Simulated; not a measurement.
# Al₂H₂ (triplet): the correlation ladder, cc-pVDZ, part 2 of 2

Gaussian basis; cc-pVDZ, core rule «outside noble gas», up to 10 orbitals frozen.

### 12 CASSCF and NEVPT2, 8 electrons in 10 orbitals

in.yaml

```yaml
crystal:
  periodic: [false, false, false]
  atoms:
    - {symbol: Al, position_ang: [0.000000, 0.000000, -1.200958]}
    - {symbol: Al, position_ang: [0.000000, 0.000000, 1.344142]}
    - {symbol: H, position_ang: [0.000000, 1.418400, -1.916458]}
    - {symbol: H, position_ang: [0.000000, -1.418400, -1.916458]}
basis:
  gaussian: {orbitals: cc-pVDZ}
magnetization: {spin_polarized: false, initial_magnetization: 2}
correlation: {method: sc_nevpt2, electrons: outside_noble_gas, active_space: {window: {electrons: 8, orbitals: 10}, shells: [{species: Al, l: s, shell: 3}, {species: Al, l: p, shell: 3}, {species: H, l: s, shell: 1}]}}
```

Run with:

```console
$ dft run in.yaml --threads 1 --pin off --events-out ev --progress --plain --max-ram 2816MiB --backend cpu
```

Output:

```text
Functional definition: HF
  name "HF"
  cite "Fock, Z. Phys. 61, 126 (1930) doi:10.1007/BF01340294"
  parent pbe
  exchange = exact_x
  correlation = 0
857 factors; integrals over basis functions are off by at most 1.5e-7 eV
mean field evaluation 1: about -13194.5471 eV, gradient 8.1e0 eV
mean field evaluation 2: about -13194.5497 eV, gradient 8.1e0 eV
mean field evaluation 4: about -13195.5705 eV, gradient 1.1e0 eV
mean field evaluation 8: about -13195.6385 eV, gradient 2.7e-1 eV
mean field evaluation 16: about -13195.1644 eV, gradient 3.9e-1 eV
mean field evaluation 32: about -13195.3596 eV, gradient 1.5e0 eV
mean field -13195.65086075 eV, -484.9312247993 hartree, gradient 3.7e-6 eV, S^2 2.000000; 8 other end points of the search recorded, 0 dependent functions left out
reference -13195.65086075 eV, -484.9312247993 hartree; 15, 13 occupied and 31, 33 virtual orbitals, 857 factors
state -13197.36204700 eV, -484.9941097340 hartree
state -13197.36204700 eV, -484.9941097340 hartree; corrected -13198.77700733 eV, -485.0461085671 hartree
Total energy: -13198.77700733 eV, -485.0461085671 hartree
Checks for a lower state left out: starts, orbital_swaps
```

Wall time 4.8 s (1 thread of AMD EPYC 7R13, shared host).

From the report: 11,000 determinants; active occupations 1.98, 1.97, 1.93, 1.00, 0.99, 0.03, 0.03, 0.03, 0.02, 0.02.

### 13 Natural occupations

Natural occupations of the CASSCF valence state about the gap (report; correlated orbitals 1 to 10): 1.979, 1.971, 1.928, 1.000, 0.987, 0.034, 0.033, 0.032, 0.019, 0.017. The count of effectively unpaired electrons, Σ n²(2 − n)², is 2.04; a single determinant of this spin has 2.

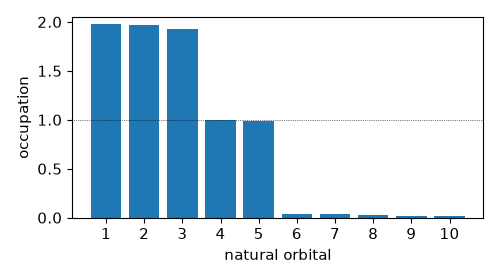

Natural occupations of the CASSCF valence state.

### 14 The ladder

The yardstick is UCCSDTQ, where the cluster series has nearly closed. Rows without a time come out of other runs: HF, MP2 and CCSD of CCSD(T), CCSDT of CCSDT(Q), CASSCF and MRCISD of the multireference runs.

Differences are taken before rounding.

```
          method  energy from the lowest RHF (meV)  from UCCSDTQ (meV)        time
             RHF                               0.0             +3851.2            
             UHF                             -94.1             +3757.1            
            RMP2                           -2783.1             +1068.1            
            UMP2                           -2789.3             +1061.9            
            CISD                           -3463.3              +387.8       3.9 s
           RCCSD                           -3695.0              +156.2            
           UCCSD                           -3701.5              +149.7            
        RCCSD(T)                           -3806.3               +44.9       3.4 s
        UCCSD(T)                           -3807.1               +44.1       5.5 s
         BCCD(T)                           -3808.7               +42.5       5.5 s
          RCCSDT                           -3843.7                +7.5            
          UCCSDT                           -3844.4                +6.8            
       RCCSDT(Q)                           -3849.5                +1.7        20 s
       UCCSDT(Q)                           -3849.8                +1.4        16 s
         RCCSDTQ                           -3850.9                +0.2  26 s (GPU)
         UCCSDTQ                           -3851.2                   0  29 s (GPU)
  CASSCF valence                           -1711.2             +2139.9            
  NEVPT2 valence                           -3126.2              +725.0       4.8 s
  MRCISD valence                           -3722.5              +128.7            
MRCISD+Q valence                           -3843.5                +7.7  10 s (GPU)
```

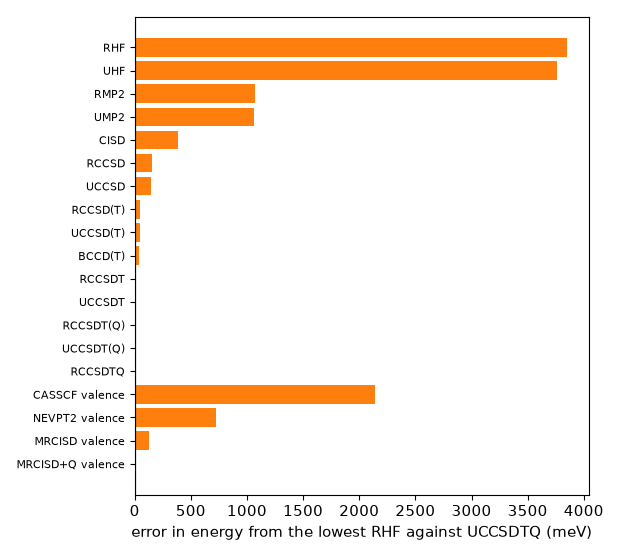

How far each level lands from UCCSDTQ.

Some runs used a GPU and others CPU threads alone; cost is compared among the CPU runs only.

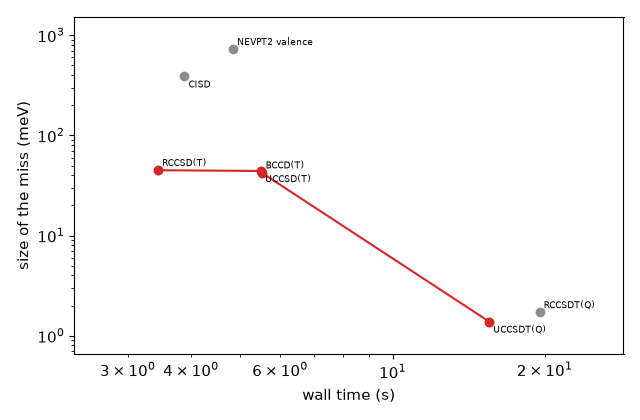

Accuracy for the time spent; red marks the levels that beat every quicker one drawn. Times are from a shared host.

With the free atoms at the same levels and basis (separate runs), the atomisation energy is 6.284 eV at UCCSDTQ, 6.260 eV at RCCSD(T), 6.260 eV at UCCSD(T), 5.235 eV at RHF.

### 15 Outcome

This closing draws on all 2 parts.

```
                         quantity                                                                     value
     UCCSDTQ below the RHF energy                                                                -3.8512 eV
                RMP2 from UCCSDTQ                                                               +1068.1 meV
                UMP2 from UCCSDTQ                                                               +1061.9 meV
               RCCSD from UCCSDTQ                                                                +156.2 meV
            RCCSD(T) from UCCSDTQ                                                                 +44.9 meV
            UCCSD(T) from UCCSDTQ                                                                 +44.1 meV
           RCCSDT(Q) from UCCSDTQ                                                                  +1.7 meV
           UCCSDT(Q) from UCCSDTQ                                                                  +1.4 meV
      NEVPT2 valence from UCCSDTQ                                                                +725.0 meV
    MRCISD+Q valence from UCCSDTQ                                                                  +7.7 meV
levels within 1 kcal/mol (43 meV)  BCCD(T), RCCSDT, UCCSDT, RCCSDT(Q), UCCSDT(Q), RCCSDTQ, MRCISD+Q valence
                    T1 diagnostic                                                                     0.039
   effectively unpaired electrons                                                                      2.04
```

RCCSD(T) misses by +44.9 meV, 1.2 % of the correlation energy. One determinant dominates. Of the multireference levels listed MRCISD+Q valence comes nearest in total energy (+7.7 meV), which doesn't show that its space is the better one. These misses are within one basis, not against nature; the frozen cores of restricted and unrestricted runs differ, which can shift their rows.

UCCSDT(Q) reaches 1.4 meV from the reference in 16 s; the quickest level in the cost chart, RCCSD(T), takes 3.4 s and misses by 44.9 meV.
